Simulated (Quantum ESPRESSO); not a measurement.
# Simulated XPS, UPS and emission spectra of TlBr, part 8 of 17

What would valence photoemission of TlBr look like, and what sets its shape?

Quantum ESPRESSO 7.5; DFT, PBE, plane waves, ultrasoft GBRV pseudopotentials, scalar-relativistic (the session's first sound run).

So far. Step 5 (The base run: bands): On this path the gap is direct, 1.86 eV, with the valence top at X and the conduction bottom at X. Step 6 (With spin–orbit coupling: self-consistent run): The run ends at a pressure of 1.04 GPa.

## (9) With spin–orbit coupling: bands

Level of this step: DFT, PBE, plane waves, norm-conserving PseudoDojo pseudopotentials, with spin-orbit coupling (Quantum ESPRESSO).

The bands are solved at chosen points on the fixed potential.

Input file bands.in:

```
&control
  calculation = 'bands'
  prefix = 'pes'
  outdir = './tmp'
  pseudo_dir = './pp'
  verbosity = 'high'
/
&system
  ibrav = 0
  nat = 2
  ntyp = 2
  ecutwfc = 62.0
  ecutrho = 248.0
  occupations = 'smearing'
  nbnd = 36
  smearing = 'fd'
  degauss = 0.00147
  noncolin = .true.
  lspinorb = .true.
/
&electrons
  conv_thr = 1.2e-08
  mixing_beta = 0.5
  electron_maxstep = 120
  diago_full_acc = .true.
/
ATOMIC_SPECIES
Tl 204.3800 Tl.upf
Br 79.9040 Br.upf
CELL_PARAMETERS angstrom
 3.980000000 0.000000000 0.000000000
 0.000000000 3.980000000 0.000000000
 0.000000000 0.000000000 3.980000000
ATOMIC_POSITIONS crystal
Tl 0.000000000 0.000000000 0.000000000
Br 0.500000000 0.500000000 0.500000000
K_POINTS crystal
92
 0.00000000 0.00000000 0.00000000 1
 0.00000000 0.03333333 0.00000000 1
 0.00000000 0.06666667 0.00000000 1
 0.00000000 0.10000000 0.00000000 1
 0.00000000 0.13333333 0.00000000 1
 0.00000000 0.16666667 0.00000000 1
 ! [... 84 more points ...]
 0.50000000 0.50000000 0.03333333 1
 0.50000000 0.50000000 0.00000000 1
```

The run is started by

```bash
> OMP_NUM_THREADS=1 mpirun -n 4 pw.x -nk 4 -in bands.in > bands.out
```

Log:

```text
[banner, memory and clock lines left out]
Program PWSCF v.7.5 starts

          URL

     Atomic positions and unit cell read from directory:
     ./tmp/pes.save/

     Message from routine setup:
     using ibrav=0 with symmetry is DISCOURAGED, use correct ibrav instead

     G-vector sticks info

     bravais-lattice index     =            0
     lattice parameter (alat)  =       7.5211  a.u.
     unit-cell volume          =     425.4473 (a.u.)^3
     number of atoms/cell      =            2
     number of atomic types    =            2
     number of electrons       =        20.00
     number of Kohn-Sham states=           36
     kinetic-energy cutoff     =      62.0000  Ry
     charge density cutoff     =     248.0000  Ry
     Exchange-correlation= PBE
                           (   1   4   3   4   0   0   0)
     Non magnetic calculation with spin-orbit

     celldm(1)=   7.521110  celldm(2)=   0.000000  celldm(3)=   0.000000
     celldm(4)=   0.000000  celldm(5)=   0.000000  celldm(6)=   0.000000

     crystal axes: (cart. coord. in units of alat)
               a(1) = (   1.000000   0.000000   0.000000 )
               a(2) = (   0.000000   1.000000   0.000000 )
               a(3) = (   0.000000   0.000000   1.000000 )

     reciprocal axes: (cart. coord. in units 2 pi/alat)
               b(1) = (  1.000000  0.000000  0.000000 )
               b(2) = (  0.000000  1.000000  0.000000 )
               b(3) = (  0.000000  0.000000  1.000000 )

     PseudoPot. # 1 for Tl read from file:
     ./pp/Tl.upf
     Pseudo is Norm-conserving + core correction, Zval = 13.0
     Generated using ONCVPSP code by D. R. Hamann
     Using radial grid of 2130 points, 10 beta functions with:
                l(1) =   0
                l(2) =   0
                l(3) =   1
                l(4) =   1
                l(5) =   1
                l(6) =   1
                l(7) =   2
                l(8) =   2
                l(9) =   2
               l(10) =   2

     PseudoPot. # 2 for Br read from file:
     ./pp/Br.upf
     Pseudo is Norm-conserving + core correction, Zval =  7.0
     Generated using ONCVPSP code by D. R. Hamann
     Using radial grid of 1110 points, 10 beta functions with:
                l(1) =   0
                l(2) =   0
                l(3) =   1
                l(4) =   1
                l(5) =   1
                l(6) =   1
                l(7) =   2
                l(8) =   2
                l(9) =   2
               l(10) =   2

     atomic species   valence    mass     pseudopotential
     Tl               13.00   204.38000     Tl( 1.00)
     Br                7.00    79.90400     Br( 1.00)

     48 Sym. Ops., with inversion, found

                                    s                        frac. trans.

      isym =  1     identity

 cryst.   s( 1) = (     1          0          0      )
                  (     0          1          0      )
                  (     0          0          1      )

 cart.    s( 1) = (  1.0000000  0.0000000  0.0000000 )
                  (  0.0000000  1.0000000  0.0000000 )
                  (  0.0000000  0.0000000  1.0000000 )

      isym =  2     180 deg rotation - cart. axis [0,0,1]

 cryst.   s( 2) = (    -1          0          0      )
                  (     0         -1          0      )
                  (     0          0          1      )

 cart.    s( 2) = ( -1.0000000  0.0000000  0.0000000 )
                  (  0.0000000 -1.0000000  0.0000000 )
                  (  0.0000000  0.0000000  1.0000000 )

      isym =  3     180 deg rotation - cart. axis [0,1,0]

 cryst.   s( 3) = (    -1          0          0      )
                  (     0          1          0      )
                  (     0          0         -1      )

 cart.    s( 3) = ( -1.0000000  0.0000000  0.0000000 )
                  (  0.0000000  1.0000000  0.0000000 )
                  (  0.0000000  0.0000000 -1.0000000 )

      isym =  4     180 deg rotation - cart. axis [1,0,0]

 cryst.   s( 4) = (     1          0          0      )
                  (     0         -1          0      )
                  (     0          0         -1      )

 cart.    s( 4) = (  1.0000000  0.0000000  0.0000000 )
                  (  0.0000000 -1.0000000  0.0000000 )
                  (  0.0000000  0.0000000 -1.0000000 )

      isym =  5     180 deg rotation - cart. axis [1,1,0]

 cryst.   s( 5) = (     0          1          0      )
[...]
cart.    s( 5) = (  0.0000000  1.0000000  0.0000000 )
[...]
isym =  6     180 deg rotation - cart. axis [1,-1,0]

 cryst.   s( 6) = (     0         -1          0      )
[...]
cart.    s( 6) = (  0.0000000 -1.0000000  0.0000000 )
[...]
isym =  7      90 deg rotation - cart. axis [0,0,-1]

 cryst.   s( 7) = (     0         -1          0      )
[...]
cart.    s( 7) = (  0.0000000  1.0000000  0.0000000 )
[...]
isym =  8      90 deg rotation - cart. axis [0,0,1]

 cryst.   s( 8) = (     0          1          0      )
[...]
cart.    s( 8) = (  0.0000000 -1.0000000  0.0000000 )
[...]
isym =  9     180 deg rotation - cart. axis [1,0,1]

 cryst.   s( 9) = (     0          0          1      )
[...]
cart.    s( 9) = (  0.0000000  0.0000000  1.0000000 )
[...]
isym = 10     180 deg rotation - cart. axis [-1,0,1]

 cryst.   s(10) = (     0          0         -1      )
[...]
cart.    s(10) = (  0.0000000  0.0000000 -1.0000000 )
[...]
isym = 11      90 deg rotation - cart. axis [0,1,0]

 cryst.   s(11) = (     0          0         -1      )
[...]
cart.    s(11) = (  0.0000000  0.0000000  1.0000000 )
[...]
isym = 12      90 deg rotation - cart. axis [0,-1,0]

 cryst.   s(12) = (     0          0          1      )
[...]
cart.    s(12) = (  0.0000000  0.0000000 -1.0000000 )
[...]
isym = 13     180 deg rotation - cart. axis [0,1,1]

 cryst.   s(13) = (    -1          0          0      )
[...]
cart.    s(13) = ( -1.0000000  0.0000000  0.0000000 )
[...]
isym = 14     180 deg rotation - cart. axis [0,1,-1]

 cryst.   s(14) = (    -1          0          0      )
[...]
cart.    s(14) = ( -1.0000000  0.0000000  0.0000000 )
[...]
isym = 15      90 deg rotation - cart. axis [-1,0,0]

 cryst.   s(15) = (     1          0          0      )
[...]
cart.    s(15) = (  1.0000000  0.0000000  0.0000000 )
[...]
k(   12) = (   0.0000000   0.3666667   0.0000000), wk =   0.0108696
        k(   13) = (   0.0000000   0.4000000   0.0000000), wk =   0.0108696
        k(   14) = (   0.0000000   0.4333333   0.0000000), wk =   0.0108696
        k(   15) = (   0.0000000   0.4666667   0.0000000), wk =   0.0108696
        k(   16) = (   0.0000000   0.5000000   0.0000000), wk =   0.0108696
[...]
cryst. coord.
[...]
k(   85) = (   0.5000000   0.5000000   0.2333333), wk =   0.0108696
        k(   86) = (   0.5000000   0.5000000   0.2000000), wk =   0.0108696
        k(   87) = (   0.5000000   0.5000000   0.1666667), wk =   0.0108696
        k(   88) = (   0.5000000   0.5000000   0.1333333), wk =   0.0108696
        k(   89) = (   0.5000000   0.5000000   0.1000000), wk =   0.0108696
        k(   90) = (   0.5000000   0.5000000   0.0666667), wk =   0.0108696
        k(   91) = (   0.5000000   0.5000000   0.0333333), wk =   0.0108696
        k(   92) = (   0.5000000   0.5000000   0.0000000), wk =   0.0108696

     Dense  grid:    28113 G-vectors     FFT dimensions: (  40,  40,  40)

     Dynamical RAM for                 wfc:       3.85 MB

     Dynamical RAM for     wfc (w. buffer):       3.85 MB

     Dynamical RAM for           str. fact:       0.86 MB

     Dynamical RAM for           local pot:       0.00 MB

     Dynamical RAM for          nlocal pot:       3.64 MB

     Dynamical RAM for                qrad:       6.62 MB

     Dynamical RAM for          rho,v,vnew:      11.01 MB

     Dynamical RAM for           G-vectors:       1.82 MB

     Dynamical RAM for          h,s,v(r/c):       0.24 MB

     Dynamical RAM for          <psi|beta>:       0.07 MB

     Dynamical RAM for                 psi:       7.71 MB

     Dynamical RAM for                hpsi:       7.71 MB

     Dynamical RAM for      wfcinit/wfcrot:       5.81 MB

     The potential is recalculated from file :
     ./tmp/pes.save/charge-density

     Starting wfcs are   26 randomized atomic wfcs +   10 random wfcs

     Band Structure Calculation
     Davidson diagonalization with overlap

     Computing kpt #:     1  of    23 on this pool

     Computing kpt #:     2  of    23 on this pool

     Computing kpt #:     3  of    23 on this pool

     Computing kpt #:     4  of    23 on this pool

     Computing kpt #:     5  of    23 on this pool

     Computing kpt #:     6  of    23 on this pool

     Computing kpt #:     7  of    23 on this pool

     Computing kpt #:     8  of    23 on this pool

     Computing kpt #:     9  of    23 on this pool

     Computing kpt #:    10  of    23 on this pool

     Computing kpt #:    11  of    23 on this pool

     Computing kpt #:    12  of    23 on this pool

     Computing kpt #:    13  of    23 on this pool

     Computing kpt #:    14  of    23 on this pool

     Computing kpt #:    15  of    23 on this pool

     Computing kpt #:    16  of    23 on this pool

     Computing kpt #:    17  of    23 on this pool

     Computing kpt #:    18  of    23 on this pool

     Computing kpt #:    19  of    23 on this pool

     Computing kpt #:    20  of    23 on this pool

     Computing kpt #:    21  of    23 on this pool

     Computing kpt #:    22  of    23 on this pool

     Computing kpt #:    23  of    23 on this pool

     ethr =  6.00E-11,  avg # of iterations = 55.0

     End of band structure calculation

          k = 0.0000 0.0000 0.0000 (  3431 PWs)   bands (ev):

    -8.4314  -8.4314  -5.9364  -5.9364  -5.9364  -5.9364  -3.7878  -3.7878
    -3.7878  -3.7878  -3.6685  -3.6685   0.7080   0.7080   3.6265   3.6265
     4.1821   4.1821   4.1821   4.1821  11.0055  11.0055  12.3570  12.3570
    12.3570  12.3570  13.1589  13.1589  13.1589  13.1589  16.5010  16.5010
    18.7583  18.7583  18.7583  18.7583

          k = 0.0000 0.0333 0.0000 (  3483 PWs)   bands (ev):

    -8.4290  -8.4290  -5.9364  -5.9364  -5.9361  -5.9361  -3.7878  -3.7878
    -3.7873  -3.7873  -3.6690  -3.6690   0.6977   0.6977   3.6326   3.6326
     4.1870   4.1870   4.1871   4.1871  10.9623  10.9623  12.3383  12.3383
    12.3641  12.3641  13.1403  13.1403  13.1656  13.1656  16.5797  16.5797
    18.7254  18.7254  18.7481  18.7481

          k = 0.0000 0.0667 0.0000 (  3503 PWs)   bands (ev):

    -8.4219  -8.4219  -5.9365  -5.9365  -5.9354  -5.9354  -3.7879  -3.7879
    -3.7856  -3.7856  -3.6706  -3.6706   0.6672   0.6672   3.6506   3.6506
     4.2016   4.2016   4.2022   4.2022  10.8353  10.8353  12.2653  12.2653
    12.3851  12.3851  13.0855  13.0855  13.2168  13.2168  16.7968  16.7968
    18.6449  18.6449  18.7071  18.7071

          k = 0.0000 0.1000 0.0000 (  3511 PWs)   bands (ev):

    -8.4103  -8.4103  -5.9367  -5.9367  -5.9342  -5.9342  -3.7880  -3.7880
    -3.7828  -3.7828  -3.6730  -3.6730   0.6180   0.6180   3.6803   3.6803
     4.2254   4.2254   4.2281   4.2281  10.6311  10.6311  12.1265  12.1265
    12.4201  12.4201  12.9971  12.9971  13.3556  13.3556  17.1090  17.1090
    18.5520  18.5520  18.6442  18.6442

          k = 0.0000 0.1333 0.0000 (  3531 PWs)   bands (ev):

[...]
18.4766  18.4766  18.5905  18.5905

          k = 0.0000 0.1667 0.0000 (  3531 PWs)   bands (ev):

[...]
18.4426  18.4426  18.4469  18.4469

          k = 0.0000 0.2000 0.0000 (  3523 PWs)   bands (ev):

[...]
18.1444  18.1444  18.4951  18.4951

          k = 0.0000 0.2333 0.0000 (  3511 PWs)   bands (ev):

[...]
18.3049  18.3049  18.6713  18.6713

          k = 0.0000 0.2667 0.0000 (  3519 PWs)   bands (ev):

[...]
18.4009  18.4009  18.7719  18.7719

          k = 0.0000 0.3000 0.0000 (  3507 PWs)   bands (ev):

[...]
18.5104  18.5104  18.8755  18.8755

          k = 0.0000 0.3333 0.0000 (  3499 PWs)   bands (ev):

[...]
18.6472  18.6472  18.9040  18.9040

          k = 0.0000 0.3667 0.0000 (  3499 PWs)   bands (ev):

[...]
18.8106  18.8106  18.9193  18.9193

          k = 0.0000 0.4000 0.0000 (  3511 PWs)   bands (ev):

[...]
18.9312  18.9312  18.9941  18.9941

          k = 0.0000 0.4333 0.0000 (  3498 PWs)   bands (ev):

[...]
18.9399  18.9399  19.1820  19.1820

          k = 0.0000 0.4667 0.0000 (  3522 PWs)   bands (ev):

[...]
18.9454  18.9454  19.3324  19.3324

          k = 0.0000 0.5000 0.0000 (  3514 PWs)   bands (ev):

[...]
18.9472  18.9472  19.3807  19.3807

[...]
16.8542  16.8542  19.5210  19.5210

          k = 0.2000 0.2000 0.0000 (  3509 PWs)   bands (ev):

[...]
17.1190  17.1190  19.5772  19.5772

          k = 0.1667 0.1667 0.0000 (  3531 PWs)   bands (ev):

[...]
17.4128  17.4128  19.3164  19.3164

          k = 0.1333 0.1333 0.0000 (  3527 PWs)   bands (ev):

[...]
17.7316  17.7316  18.9112  18.9112

          k = 0.1000 0.1000 0.0000 (  3535 PWs)   bands (ev):

[...]
18.0667  18.0667  18.5764  18.5764

          k = 0.0667 0.0667 0.0000 (  3513 PWs)   bands (ev):

[...]
18.3966  18.3966  18.5737  18.5737

          k = 0.0333 0.0333 0.0000 (  3493 PWs)   bands (ev):

    -8.4267  -8.4267  -5.9363  -5.9363  -5.9360  -5.9360  -3.7876  -3.7876
    -3.7869  -3.7869  -3.6696  -3.6696   0.6878   0.6878   3.6371   3.6371
     4.1740   4.1740   4.2108   4.2108  10.9220  10.9220  12.2948  12.2948
    12.3917  12.3917  13.0680  13.0680  13.2327  13.2327  16.6506  16.6506
    18.6620  18.6620  18.7210  18.7210

          k = 0.0000 0.0000 0.0000 (  3431 PWs)   bands (ev):

    -8.4314  -8.4314  -5.9364  -5.9364  -5.9364  -5.9364  -3.7878  -3.7878
    -3.7878  -3.7878  -3.6685  -3.6685   0.7080   0.7080   3.6265   3.6265
     4.1821   4.1821   4.1821   4.1821  11.0055  11.0055  12.3570  12.3570
    12.3570  12.3570  13.1589  13.1589  13.1589  13.1589  16.5010  16.5010
    18.7583  18.7583  18.7583  18.7583

          k = 0.0333 0.0333 0.0333 (  3488 PWs)   bands (ev):

[... further rows ...]
```

Wall time 89 s (4 MPI ranks of Arm Neoverse V1, shared host); 5.9 min of CPU time.

This step gave:

```yaml
gap_on_the_path: 1.252 eV
least_direct_gap_on_the_path: 1.652 eV
valence_top_on_path: 0 eV
```

The electronic bands at the labelled points (eV, zero at the valence-band maximum; v1 is the highest filled band, c1 the lowest empty one):

```tsv
point	v4	v3	v2	v1	c1	c2	c3	c4
Γ	-1.18	-1.18	-1.18	-1.18	5.64	5.64	6.99	6.99
X	-0.68	-0.68	0.00	0.00	1.65	1.65	5.15	5.15
M	-2.97	-2.97	-0.77	-0.77	4.20	4.20	5.11	5.11
Γ	-1.18	-1.18	-1.18	-1.18	5.64	5.64	6.99	6.99
R	-1.85	-1.85	-1.85	-1.85	1.25	1.25	2.44	2.44
X	-0.68	-0.68	0.00	0.00	1.65	1.65	5.15	5.15
jump to R	-1.85	-1.85	-1.85	-1.85	1.25	1.25	2.44	2.44
M	-2.97	-2.97	-0.77	-0.77	4.20	4.20	5.11	5.11
```

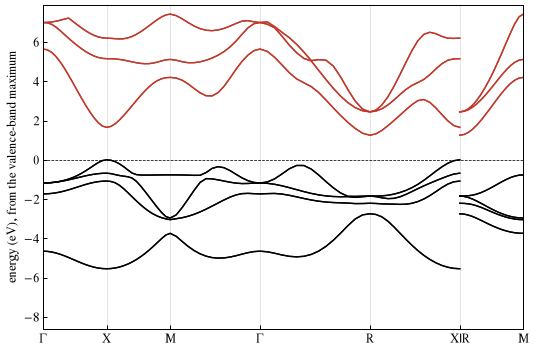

Electronic bands along the path; lines of filled and empty bands in two colours.

The two runs compared:

```tsv
quantity	this run	base run	difference
gap on the path (eV)	1.2517	1.863	-0.611
least direct gap on the path (eV)	1.6523	1.863	-0.211
```

The two runs differ clearly in the gap on the path: 1.25 eV against 1.86 eV.

(Part 8 of 17 ends here.)

[Logs are printed without paths, hosts, clocks, repeated set-up lines and the standing remarks that a program may print on its own settings, such as how far it seeks lower states.]

[Hosts, paths, dates, database ids (printed as entryN), source tags and the programs' standing remarks are cut or masked in the printed files.]

[Maps of the electrostatic potential energy from the unnamed code leave out the sawtooth potential of an applied field or a dipole correction, so their vacuum need not be flat; work functions include it.]

[Peak lists hold at most the 14 tallest peaks of each spectrum; further lines can be left out.]
